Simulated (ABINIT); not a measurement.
# MoS₂ and WS₂ side by side

MoS₂ and WS₂ in one structure type (P6₃/mmc), both calculated in ABINIT with the PBEsol functional. They differ in one element alone, Mo and W, which stand in one column of the periodic table. Each panel has its zero at its own valence-band top.

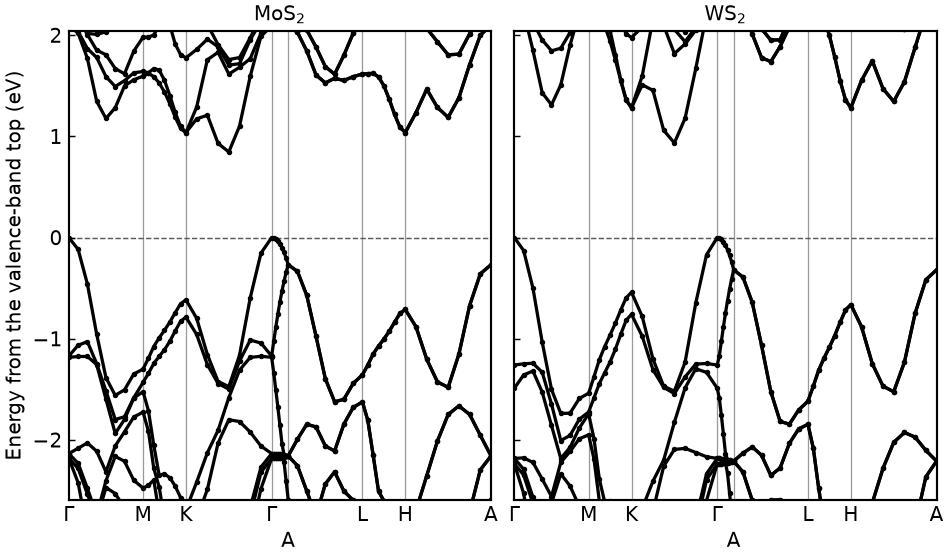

| compound | a (Å) | gap on the path (eV) | kind | valence top | conduction bottom |
| --- | --- | --- | --- | --- | --- |
| MoS₂ | 3.17 | 0.85 | indirect | Γ | between Γ and K (about 50 % of the way from Γ) |
| WS₂ | 3.15 | 0.94 | indirect | Γ | between Γ and K (about 50 % of the way from Γ) |

From MoS₂ to WS₂ the gap rises, from 0.85 to 0.94 eV. Both gaps are indirect on this path. Spin–orbit coupling is left out, which matters most for the heaviest of them.

Wall times in the study that this comes from, which may hold more runs than are used here (ABINIT, PBEsol, 6 atoms), on shared hosts:

| run | formula | k-mesh | cutoff | hardware | wall time |
| --- | --- | --- | --- | --- | --- |
| SCF | MoS2 | 6×6×2 | 36 Ha | 4 MPI ranks of Arm Neoverse V2 | 41 s |
| bands | MoS2 | – | 36 Ha | 4 MPI ranks of Arm Neoverse V2 | 78 s |
| SCF | WS2 | 6×6×2 | 31 Ha | 4 MPI ranks of Arm Neoverse V1 | 47 s |
| bands | WS2 | – | 31 Ha | 4 MPI ranks of Arm Neoverse V1 | 89 s |

Each time is that of one step. Some steps read the files of earlier runs, which need not all be listed here.
